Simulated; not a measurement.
# The crystal structure of CsSn₂Br₅

CsSn₂Br₅ (space group I4/mcm, No. 140); a = 8.617 Å and c = 16.167 Å. Cell and atoms were relaxed with PBE.

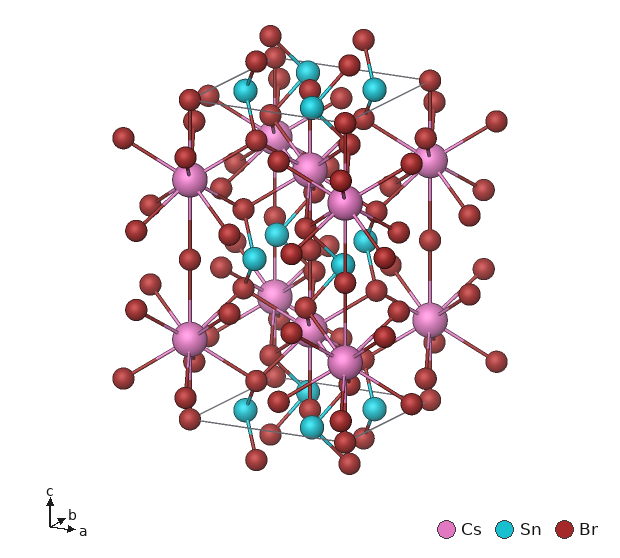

Atoms beyond the cell are drawn where they complete the neighbours of those inside.

**How many Br atoms surround each Cs, and how far away?** Ten Br, eight at 3.83 Å and two at 4.04 Å.

**How many Br atoms surround each Sn, and how far away?** Two Br, 2.76 Å away.

Run time: 4.6 min on 1 thread of Intel Xeon Platinum 8488C (Sapphire Rapids), shared host (cell relaxation, PBE, CsSn2Br5, 16 atoms, k-mesh 5×5×5, cutoff 420 eV).
